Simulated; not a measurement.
## Tc of SrAsPt (P6_3/mmc) from its phonons

What Tc do the phonons of SrAsPt (P6_3/mmc) give, and how does it depend on μ*? The cell shown first is a relaxed one, from steps not shown here.

Method: DFT PBEsol, scalar-relativistic, plane waves, PAW.

Experimental background.

For SrPtAs (polycrystalline, solid state reaction, sample B), “Multigap superconductivity in locally non-centrosymmetric SrPtAs: An As nuclear quadrupole resonance investigation” (2013, arxiv:1312.6166) gives, by in situ AC susceptibility with the NMR coil: superconducting transition temperature (Tc from AC susceptibility at zero field) 2 K.

**1. The cell after earlier relaxation steps**

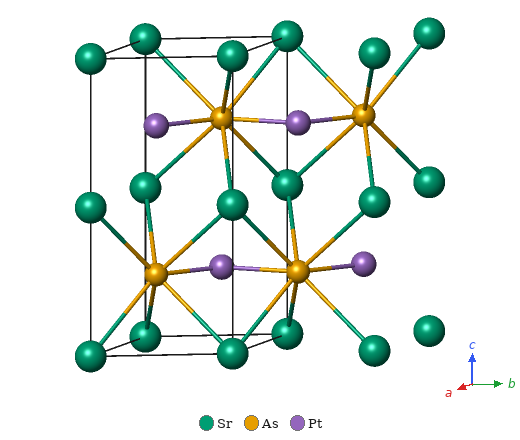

The starting structure, seen slightly off an axis (strontium teal, arsenic orange, platinum purple). 1×2×1 cells are drawn. Bonds to atoms that aren't drawn are left out. Some periodic images of atoms are drawn too.

**2. Coupling and resistivity: q 3×3×1, k 9×9×3, scattering 12×12×8**

The run that gives the couplings also evaluates McMillan's and Allen and Dynes's formulas and, where asked, the Eliashberg equations, over a range of μ*.

File input.yaml:

```yaml
crystal:
  lattice:
    - [4.2386293939, 0.0, 0.0]
    - [-2.1193146969, 3.6707607323, 0.0]
    - [0.0, 0.0, 8.9118870449]
  atoms:
    - { symbol: Sr, position: [0.0, 0.0, 0.5] }
    - { symbol: Sr, position: [0.0, 0.0, 0.0] }
    - { symbol: As, position: [0.3333333333, 0.6666666667, 0.75] }
    - { symbol: As, position: [0.6666666667, 0.3333333333, 0.25] }
    - { symbol: Pt, position: [0.3333333333, 0.6666666667, 0.25] }
    - { symbol: Pt, position: [0.6666666667, 0.3333333333, 0.75] }
kpoints:
  mp_grid: { grid: [9, 9, 3] }
hamiltonian:
  xc: pbesol
scf:
  occupations: { method: methfessel_paxton, width: 0.2 }
output:
  eigenvalues: true
phonons:
  method: dfpt
  qmesh: [3, 3, 1]
  temperatures: { t_max: 1000, t_step: 50 }
  qpath:
    path:
      - [[0.0, 0.0, 0.0], [0.5, 0.0, 0.0], [0.33333333, 0.33333333, 0.0], [0.0, 0.0, 0.0], [0.0, 0.0, 0.5], [0.5, 0.0, 0.5], [0.33333333, 0.33333333, 0.5], [0.0, 0.0, 0.5]]
      - [[0.5, 0.0, 0.5], [0.5, 0.0, 0.0]]
    npoints: 6
  electrical_resistivity:
    mesh: [12, 12, 8]
    temperatures: [20.0, 50.0, 80.0, 100.0, 150.0, 200.0, 273.0, 300.0, 400.0, 500.0, 600.0, 800.0]
  superconductivity: { mesh: [12, 12, 8] }
```

The run is started by

```console
dft run input.yaml --threads 16 --pin off --max-ram 61440MiB --backend cuda --events-out ev --progress --plain --runs-dir out
```

Numbers of over 12 decimals in the logs are rounded to 6 here.

The log of the run:

```text
Engine: dft, aarch64-unknown-linux-gnu
Pseudopotentials: kind: paw
Pseudopotential: Sr, paw, valence charge 10, recommended cutoff 420 eV (normal), Sr.paw
Pseudopotential: As, paw, valence charge 15, recommended cutoff 420 eV (normal), As.paw
Pseudopotential: Pt, paw, valence charge 18, recommended cutoff 420 eV (normal), Pt.paw
Functional definition: PBEsol
  exchange = pbesol_x
  correlation = pbesol_c
[...]
Crystal: 6 atoms, lattice volume = 138.660 Å³
Basis set: ecut = 420 eV, 2699 PW (Γ), exchange–correlation on 60×60×120 points (8 copies of the dense FFT grid, shifted against one another)
Bands: 52, of which v1, the nominal top of the filled ones, is band 43 counted from 1 (42 counted from 0)
Symmetry: 24 space group operations
k-points: 24 of 243
Non-local potential: Sr, projectors of the file, l = 0: 3, l = 1: 2, l = 2: 2
Non-local potential: As, projectors of the file, l = 0: 2, l = 1: 2, l = 2: 3, l = 3: 1
Non-local potential: Pt, projectors of the file, l = 0: 3, l = 1: 2, l = 2: 2, l = 3: 1
PAW form: soft (Blöchl's): semilocal exchange-correlation on the pseudo side does not see the compensation charge
PAW frozen core: Sr, regenerated for the run's functional, and the local potential with it (the file was generated under x = pbe(κ = 0.804, μ = 0.219515), c = pbe(β = 0.066725))
PAW frozen core: As, regenerated for the run's functional, and the local potential with it (the file was generated under x = pbe(κ = 0.804, μ = 0.219515), c = pbe(β = 0.066725))
PAW frozen core: Pt, regenerated for the run's functional, and the local potential with it (the file was generated under x = pbe(κ = 0.804, μ = 0.219515), c = pbe(β = 0.066725))
PAW one-centre angular grid: Sr, 110 points (default); XC on 64 Gauss nodes
PAW one-centre angular grid: As, 590 points (default); XC on 64 Gauss nodes
PAW one-centre angular grid: Pt, 590 points (default); XC on 64 Gauss nodes
Initial density: superposition of atomic densities (neutral atoms: chi_scale 0, normalization atom), corrected by the library's trained network
Initial wavefunctions: pseudopotential atomic-orbital guess
[...]
Functional: x = pbesol(κ = 0.804, μ = 0.123457), c = pbesol(β = 0.046)
SCF iter   1: F=—  HF=-41384.113606 eV  |F-HF|=—  |Δ(HF+E_count)|=         —  Δρ=3.19e-3  dr2=1.39e-2  ethr=1.77e-3  ⟨swp⟩=10.5  Hψ=5774  notcnv=0
preconditioner: auto → Kerker (q_TF=auto, 2.520 Å⁻¹)  [metal: Δε(μ)=0.028 eV  Ē_g=10.777 eV  σ=0.200 eV  W_gap=0.12  n_scr=36 (ndim 8)  ℏωp=21.4 eV  f_vac=0.000  D(μ)=5.37/eV (n_scr^D=36)]
SCF iter   2: F=—  HF=-41384.114590 eV  |F-HF|=—  |Δ(HF+E_count)|=   9.84e-4  S|Δr|=    0.00e0  Δρ=1.93e-3  dr2=6.07e-3  ethr=1.61e-5  ⟨swp⟩=3.0  Hψ=2643  notcnv=0
[...]
SCF iter  12: F=-41384.113467 eV  HF=-41384.113467 eV  |F-HF|=7.28e-12  |Δ(HF+E_count)|=  1.46e-11  S|Δr|=    0.00e0  Δρ=2.23e-8  dr2=6.32e-13  ethr=1.00e-12  ⟨swp⟩=11.4  Hψ=6208  notcnv=0
SCF 1 converged in 12 iterations: F = -41384.113467 eV  dr2 = 6.32e-13
  greatest PAW one-centre occupation: 1.000 electrons in one spin orbital (limit 2), on the Pt atom at site 4 (counted from 0), in its partial waves of l = 0
phonons: the bands overlap, so this run is a metal and interpolates without the dipole-dipole term. If the crystal is really an insulator or semiconductor, its LO-TO splitting is missing
[...]
NSCF: frozen V_eff on 24 k-points, pencils in batches of 32, up to order 208
[...]
NSCF: frozen V_eff on 24 k-points
[...]
DFPT response loops at q = (0, 0, 0) (fractional): preconditioner auto → Kerker (q_TF=auto, 2.520 Å⁻¹) (partly filled bands, converged f_vac=0.000); β = 1.00, the filter's whole step (`scf.mixing.beta` (0.50) is not read by the response loops under this deck's `scf.mixing.preconditioner`; to damp them name `kerker` or `kerker_dos`, under which they read `scf.mixing.beta`, and type it under 1.00, their step now; both keys bind the ground state too); Anderson in place of MSR1; while a model of the screening serves, it and β = 1 on shorter waves in the place of filter and β
[...]
NSCF: frozen V_eff on 180 k-points
[...]
DFPT response loops at q = (0, 0.333333, 0) (fractional): mixed as the last ones told, above
[...]
SCF 2 converged in 12 iterations: F = -41384.113467 eV  dr2 = 6.29e-13
[...]
SCF converged after 12 iterations
[...]
mean free path at 50 K (of a tensor a third of its trace): 25.1 nm by what each carries, 21.1 by the Fermi surface alone
  Hall coefficient in a weak field at 50 K (a third of the trace): 3.467e-10 m³/C (as a tensor it moves by 17.4 % between the two finest meshes); by each state's relaxation time: 3.390e-10 m³/C; by a constant relaxation time: 3.069e-10 m³/C
  mean free path at 80 K (of a tensor a third of its trace): 11.9 nm by what each carries, 10.3 by the Fermi surface alone
  Hall coefficient in a weak field at 80 K (a third of the trace): 3.349e-10 m³/C (as a tensor it moves by 17.0 % between the two finest meshes); by each state's relaxation time: 3.244e-10 m³/C; by a constant relaxation time: 3.070e-10 m³/C
  mean free path at 100 K (of a tensor a third of its trace): 8.90 nm by what each carries, 7.69 by the Fermi surface alone
  Hall coefficient in a weak field at 100 K (a third of the trace): 3.327e-10 m³/C (as a tensor it moves by 16.7 % between the two finest meshes); by each state's relaxation time: 3.217e-10 m³/C; by a constant relaxation time: 3.066e-10 m³/C
  mean free path at 150 K (of a tensor a third of its trace): 5.52 nm by what each carries, 4.78 by the Fermi surface alone
  Hall coefficient in a weak field at 150 K (a third of the trace): 3.304e-10 m³/C (as a tensor it moves by 16.5 % between the two finest meshes); by each state's relaxation time: 3.191e-10 m³/C; by a constant relaxation time: 3.052e-10 m³/C
  mean free path at 200 K (of a tensor a third of its trace): 4.04 nm by what each carries, 3.49 by the Fermi surface alone
  Hall coefficient in a weak field at 200 K (a third of the trace): 3.298e-10 m³/C (as a tensor it moves by 16.6 % between the two finest meshes); by each state's relaxation time: 3.183e-10 m³/C; by a constant relaxation time: 3.038e-10 m³/C
  mean free path at 273 K (of a tensor a third of its trace): 2.95 nm by what each carries, 2.52 by the Fermi surface alone
  Hall coefficient in a weak field at 273 K (a third of the trace): 3.302e-10 m³/C (as a tensor it moves by 17.1 % between the two finest meshes); by each state's relaxation time: 3.188e-10 m³/C; by a constant relaxation time: 3.020e-10 m³/C
  mean free path at 300 K (of a tensor a third of its trace): 2.69 nm by what each carries, 2.29 by the Fermi surface alone
  Hall coefficient in a weak field at 300 K (a third of the trace): 3.308e-10 m³/C (as a tensor it moves by 17.4 % between the two finest meshes); by each state's relaxation time: 3.193e-10 m³/C; by a constant relaxation time: 3.013e-10 m³/C
  mean free path at 400 K (of a tensor a third of its trace): 2.07 nm by what each carries, 1.72 by the Fermi surface alone
  Hall coefficient in a weak field at 400 K (a third of the trace): 3.340e-10 m³/C (as a tensor it moves by 18.3 % between the two finest meshes); by each state's relaxation time: 3.228e-10 m³/C; by a constant relaxation time: 2.988e-10 m³/C
  mean free path at 500 K (of a tensor a third of its trace): 1.74 nm by what each carries, 1.39 by the Fermi surface alone
  Hall coefficient in a weak field at 500 K (a third of the trace): 3.393e-10 m³/C (as a tensor it moves by 18.9 % between the two finest meshes); by each state's relaxation time: 3.294e-10 m³/C; by a constant relaxation time: 2.962e-10 m³/C
  mean free path at 600 K (of a tensor a third of its trace): 1.55 nm by what each carries, 1.17 by the Fermi surface alone
  Hall coefficient in a weak field at 600 K (a third of the trace): 3.456e-10 m³/C (as a tensor it moves by 19.2 % between the two finest meshes); by each state's relaxation time: 3.380e-10 m³/C; by a constant relaxation time: 2.932e-10 m³/C
  mean free path at 800 K (of a tensor a third of its trace): 1.36 nm by what each carries, 0.911 by the Fermi surface alone
  Hall coefficient in a weak field at 800 K (a third of the trace): 3.594e-10 m³/C (as a tensor it moves by 18.6 % between the two finest meshes); by each state's relaxation time: 3.593e-10 m³/C; by a constant relaxation time: 2.866e-10 m³/C
  the resistivity times a path that all electrons share, by the Fermi surface of the deck's mesh alone (a third of the trace): 2.802e-15 Ω·m²
  not converged in the mesh (λ; λ_tr; the resistivity at 20 K by 20.73 %; the resistivity at 50 K by 10.65 %; the resistivity at 80 K by 7.31 %; the resistivity at 100 K by 6.93 %; the resistivity at 150 K by 6.56 %; the resistivity at 200 K by 6.67 %; the resistivity at 273 K by 6.99 %; the resistivity at 300 K by 7.09 %; the resistivity at 400 K by 7.21 %; the resistivity at 500 K by 7.95 %; the resistivity at 600  [...]
  vibrations of 9 cells: unjudged by the run; compare a larger repeat
  the changes of the potential over all sites missed a rigid shift's by 0.00 % (the site terms' by 0.00 %)
  at the force constants' own smearing the fine mesh and the k-points of their solves give squared frequencies that differ by 29.4 % of the larger at the most, at (0.3333, 0.3333, 0)
--- Superconductivity: potentials and phonons of a 3×3×1 supercell ---
           mesh         λ    ħω_log (meV)  μ* declared at (meV)
        12×12×8    0.9206           9.098               10.827
          6×6×4    1.2832           8.916               10.872
  λ by the species' shares of the modes' patterns: Sr 0.1834, As 0.3372, Pt 0.4001
  with the Fermi level up to 29.2 meV (the hardest mode) off, states and modes as they are: density of states 2.1472 to 2.2360 /eV of one spin and cell, λ 0.8865 to 0.9432
  transition temperature on the deck's mesh (K), isotropic and anisotropic, restricted to the Fermi surface (FSR) and over the full bandwidth (FBW), and the last with the density of states resolved in a narrower window:
        μ*   McMillan   Allen–Dynes      iso. FSR      iso. FBW    aniso. FSR    aniso. FBW  narrow window
      0.08      7.131         7.585         7.283         7.272         7.602         7.586          7.581
      0.10      6.431         6.802         6.452         6.442         6.783         6.769          6.766
      0.12      5.748         6.051         5.664         5.655         6.006         5.994          5.992
      0.13      5.414         5.687         5.287         5.278         5.634         5.622          5.621
      0.14      5.086         5.332         4.923         4.913         5.273         5.262          5.261
      0.16      4.449         4.648         4.231         4.221         4.587         4.575          4.577
      0.20      3.266         3.391         3.005         2.993         3.362         3.349          3.355
  isotope coefficients −∂ln Tc/∂ln M under μ* = 0.13, the force constants as they are, of the isotropic transitions restricted to the Fermi surface and over the full bandwidth: Sr 0.041 and 0.041, As 0.198 and 0.198, Pt 0.202 and 0.202
  gaps at the Fermi level over the full bandwidth under μ* = 0.1, 1.692 K: 0.742 to 1.767 meV
  gaps at the Fermi level over the full bandwidth under μ* = 0.13, 1.406 K: 0.574 to 1.482 meV
  gaps at the Fermi level over the full bandwidth under μ* = 0.16, 1.144 K: 0.432 to 1.222 meV
  not converged in the mesh (λ, the transition temperature): between neighbouring meshes, the two finest first, λ moves by 39.38 % and the anisotropic transition temperature over the full bandwidth at μ* = 0.13 by 67.98 %; converged means that the two finest part by at most 2.00 % and 5.00 %
  vibrations of 9 cells: unjudged by the run; compare a larger repeat
  the changes of the potential over all sites missed a rigid shift's by 0.00 % (the site terms' by 0.00 %)
  at the force constants' own smearing the fine mesh and the k-points of their solves give squared frequencies that differ by 29.4 % of the larger at the most, at (0.3333, 0.3333, 0)
```

Wall time 47 s (1 × NVIDIA GB200 with 16 threads of Arm Neoverse V2, shared host); peak memory 6.8 GiB; 6.1 min of CPU time.

In the SCF lines HF is the Harris–Foulkes energy and dr2 the Hartree energy of the density residual, in eV; the loop may stop once dr2 is under the threshold and the program's other checks hold. Hψ counts applications of the Hamiltonian.

This step gave:

- volume per atom: 23.11 Å³/atom
- metallic on mesh: yes
- gap on the k-mesh: 0 eV
- zero-point energy: 0.1284 eV/cell
- share of imaginary modes in the plain interpolation between solved wavevectors: 0
- highest frequency, solved or plainly interpolated: 235.7 cm⁻¹
- Debye temperature (second moment): 242 K
- resistivity at 300 K: 153.7 μΩ cm, mean of the axes
- coupling constant λ: 0.9206
- density of states at the Fermi level: 2.191 states/eV a spin and cell
- log mean phonon energy ħω_log: 9.098 meV
- transport coupling constant λ_tr: 1.144, 1.144, 0.9281 (xx, yy, zz)
- Drude plasma energy: 5.886, 5.886, 1.624 eV (xx, yy, zz)
- resistivity times mean free path: 9.5, 9.5, 65.05 × 10⁻¹⁶ Ω m² (xx, yy, zz)
- second-moment phonon energy ħω₂: 10.83 meV

Transition temperatures:

```tsv
μ*	McMillan Tc (K)	Allen–Dynes Tc (K)	isotropic Fermi-surface Tc (K)	isotropic full bandwidth Tc (K)	anisotropic Fermi-surface Tc (K)	anisotropic full bandwidth Tc (K)	anisotropic narrow window Tc (K)
0.08	7.13	7.58	7.28	7.27	7.6	7.59	7.58
0.1	6.43	6.8	6.45	6.44	6.78	6.77	6.77
0.12	5.75	6.05	5.66	5.66	6.01	5.99	5.99
0.13	5.41	5.69	5.29	5.28	5.63	5.62	5.62
0.14	5.09	5.33	4.92	4.91	5.27	5.26	5.26
0.16	4.45	4.65	4.23	4.22	4.59	4.58	4.58
0.2	3.27	3.39	3.01	2.99	3.36	3.35	3.35
```

[end of part 1 of 2]

[Logs are printed without paths, hosts, clocks, repeated set-up lines and the standing remarks that a program may print on its own settings, such as how far it seeks lower states.]

[Hosts, paths, dates, database ids (printed as entryN), source tags and the programs' standing remarks are cut or masked in the printed files.]
